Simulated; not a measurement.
# Monolayer VOF2: surface electronic structure, part 4 of 4

Aim: the bands that angle-resolved photoemission would see on monolayer VOF2, and the vacuum level.

DFT, r2SCAN+U, plane-wave PAW, default files, scalar-relativistic.

So far, gap on the k-mesh (eV): step 2 (the crystal that the slab is cut from) 2.02.

### 5. Maps in the surface zone

Analysers record intensity over the zone at fixed energy, so the same weights are taken on a square grid of wave vectors.

input.yaml

```yaml
crystal:
  lattice:
    - [3.731866115, 0.0, 0.0]
    - [0.0, 3.085137196, 0.0]
    - [0.0, 0.0, 17.4951214101]
  atoms:
    - { symbol: F, position: [0.5226920426, 0.0197785322, 0.5689211233] }
    - { symbol: V, position: [0.4608318022, 0.519778769, 0.5], spin: 2.0 }
    - { symbol: O, position: [0.0263521126, 0.519778769, 0.5] }
    - { symbol: F, position: [0.5226920426, 0.0197790058, 0.4310788767] }
magnetization:
  spin_polarized: true
kpoints:
  mp_grid: { grid: [8, 8, 1] }
scf:
  occupations: { method: fermi_dirac, width: 0.02 }
  n_extra_bands: 8
hamiltonian:
  xc: r2scan
  pseudopotentials: { kind: paw }
  hubbard: [{ species: V, l: d, u_eff: 1.6 }]
output:
  forces: true
  write_potential: true
  volumetric_format: []
  eigenstates:
    kpoints:
      - [0.2498475, 0.3798483, 0.0]
      - [0.3436166, 0.3798483, 0.0]
      - [0.4373857, 0.3798483, 0.0]
      - [-0.4688453, 0.3798483, 0.0]
      - [-0.3750762, 0.3798483, 0.0]
      - [-0.2813072, 0.3798483, 0.0]
      # [... 73 more points ...]
      - [-0.0937691, 0.0, 0.0]
      - [0.0, 0.0, 0.0]
    e_range: [-3.0, 1.5]
    unfold:
      supercell_matrix: [[1, 0, 0], [0, 1, 0], [0, 0, 1]]
      layers:
        axis: 3
        edges: [0.200056, 0.400112, 0.414401, 0.585599, 0.599888, 0.799944]
```

The run is started by

```
> dft run input.yaml --threads 2 --pin off --max-ram 4096MiB --backend cpu --events-out ev --progress --plain --runs-dir out
```

Numbers of over 12 decimals in the logs are rounded to 6 here.

The log of the run:

```text
[...]
Crystal: 4 atoms, lattice volume = 201.427 Å³
Basis set: ecut = 500 eV, 5125 PW (Γ), exchange–correlation on 120×96×512 points (64 copies of the dense FFT grid, shifted against one another)
Bands: 25, of which v1, the nominal top of the filled ones, is band 17 counted from 1 (16 counted from 0)
Symmetry: 4 space group operations
[...]
k-points: 25 of 64 (time reversal used)
[...]
Starting moments: Σ|m| = 2 μB on 1 of 4 sites
[...]
SCF iter   1: F=—  HF=-5109.915378 eV  |F-HF|=—  |Δ(HF+E_count)|=         —  Δρ=6.03e-2 (↑6.03e-2 ↓4.33e-2)  dr2=1.84e1  dr2_τ=3.34e-1  dr2_m=9.08e-1  M=1.000 μB ∫|m|=1.252 μB  β_m=0.30  ethr=3.10e-3  ⟨swp⟩=6.9  Hψ=6049  notcnv=0
[...]
SCF iter  16: F=-5107.100593 eV  HF=-5107.100593 eV  |F-HF|=5.19e-8  |Δ(HF+E_count)|=   4.02e-7  Δρ=8.07e-7 (↑7.96e-7 ↓8.07e-7)  dr2=2.05e-9  dr2_τ=1.26e-10  dr2_m=2.85e-10  M=1.000 μB ∫|m|=1.380 μB  ethr=7.21e-11  ⟨swp⟩=10.8  Hψ=7867  notcnv=0
SCF 1 converged in 16 iterations: F = -5107.100593 eV  dr2 = 2.05e-9
[...]
SCF converged after 16 iterations
Magnetization: 1.0000 μB (17.0000 up, 16.0000 down)
Absolute magnetization: 1.3804 μB (∫|ρ↑−ρ↓|, with the PAW one-centre terms)
[...]
Per-site moments (μB) at R_I (Å): [(0.00860635, 0.813235), (0.768281, 0.668836), (-0.142149, 0.668836), (0.00860635, 0.813235)]
Free energy (F): -5107.100593 eV
[...]
Internal energy: -5107.100593 eV  (E = F + TS)
E sigma→0 (E₀):  -5107.100593 eV
Fermi energy:    -4.056817 eV
[...]
--- Forces (eV/Å), atoms counted from 1 ---
  atom   1  F      0.00033463     0.00000000     0.00414726
  atom   2  V      0.00194562     0.00000000     0.00000000
  atom   3  O     -0.00251317     0.00000000    -0.00000000
  atom   4  F      0.00033463     0.00000000    -0.00414726
  max |Σ_I F_I| component: 1.02e-4 eV/Å
--- Band table (eV; the first three rows and the last of 50) ---
  k-point 0 ↑: bands = [... 13 lower, -7.2085, -7.1630, -6.6303, -5.1638, -2.8815, -2.7731, -1.4003, -0.0975, ... 4 higher]
  k-point 1 ↑: bands = [... 13 lower, -7.1972, -7.1299, -6.7299, -5.2114, -2.8822, -2.8240, -1.3613, -0.2606, ... 4 higher]
  k-point 2 ↑: bands = [... 13 lower, -7.3118, -7.0595, -6.9379, -5.3357, -2.9109, -2.8551, -1.3191, -0.5728, ... 4 higher]
  k-point 24 ↓: bands = [... 13 lower, -8.1075, -7.9874, -6.7665, -0.7276, -0.6785, -0.6771, -0.5699, 2.2897, ... 4 higher]
Occupation matrices written to <dir>
```

The job ended after 56 s (2 threads of Intel Xeon 6975P-C (Granite Rapids), shared host; peak memory 1.3 GiB).

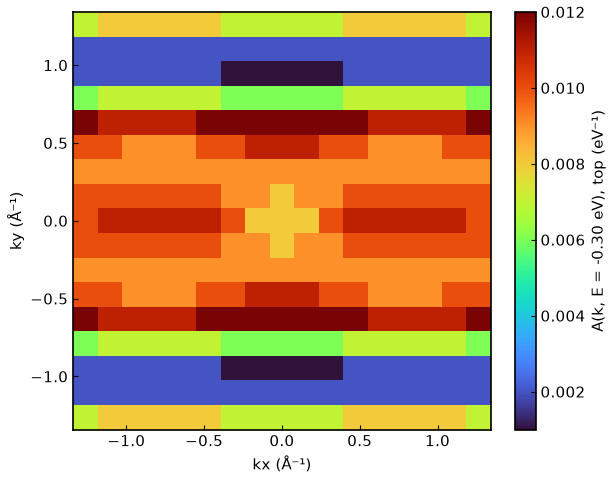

A(k, E = -0.30 eV), top over kx and ky. Zero: valence-band maximum; centre [0, 0, 0]; axes [1, 0, 0], [0, 1, 0].

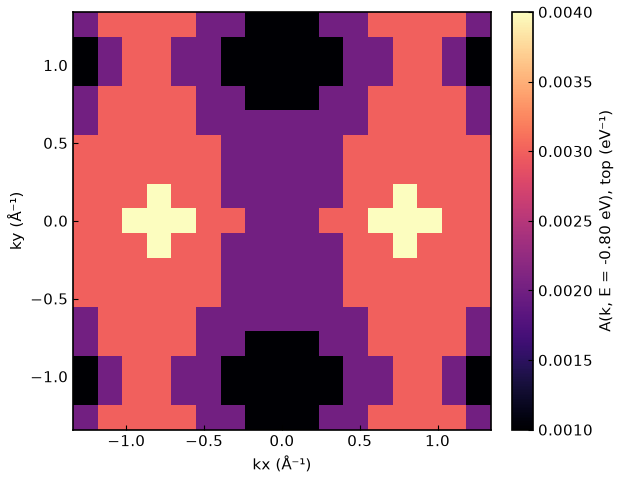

A(k, E = -0.80 eV), top over kx and ky. Zero: valence-band maximum; centre [0, 0, 0]; axes [1, 0, 0], [0, 1, 0].

Levels are drawn here with a half width of 0.2 eV, so heights of A(k,E) don't compare between steps with other widths.

In the map at -0.30 eV the intensity peaks 1.41 Å⁻¹ from the map's centre (the map runs past the first zone), and 76 % of the points pass 30 % of that peak; the grid step of 0.16 Å⁻¹ is coarse against sharp contours.

### 6. Outcome

| Property | Result |
| --- | --- |
| ionisation potential | 8.14 eV |
| electron affinity (Kohn–Sham) | 5.92 eV |

In words: The valence top of monolayer VOF2 lies 8.14 eV below the vacuum and the lowest empty level 5.92 eV. The gap on the path is indirect, from Γ to a point between Γ and Y. The scalar-relativistic gap is 0.20 eV wider than in the crystal as given, the usual direction, since the bands that disperse along the stacking narrow in few sheets; relaxation of the sheet may add to it. At 21.2 eV the valence spectrum has its highest listed peaks within 10.8 eV at 1.9 eV (O 2p), 2.8 eV (F 2p) and 4.9 eV (F 2p). At 1486.7 eV the valence spectrum has its highest listed peaks within 13 eV at 1.9 eV (mixed, F 2p leading), 2.9 eV (F 2p), 3.4 eV (F 2p) and 4.9 eV (F 2p), and the deeper F 2s line at 23.3 eV is higher still. The shell named is the one with most of the intensity, cross sections included, not always the one with most states there. In the main run, from 1486.7 eV towards hard X-rays the F 2s share grows by 9 points, as its cross section falls more slowly with photon energy than those of the shells it gains on. The state is magnetic, reached from one typed start. The structure comes from a computed Materials Project entry, not from a measurement. The in-plane lattice is the parent's, not this functional's own, and band edges are sensitive to such strain. The affinity uses the Kohn–Sham gap, which is too small, so the true affinity is lower and the true ionisation potential usually higher.

[Logs are printed without paths, hosts, clocks, repeated set-up lines and the standing remarks that a program may print on its own settings, such as how far it seeks lower states.]

[Hosts, paths, dates, database ids (printed as entryN), source tags and the programs' standing remarks are cut or masked in the printed files.]

[Maps of the electrostatic potential energy from the program leave out the sawtooth potential of an applied field or a dipole correction, so their vacuum need not be flat; work functions include it.]
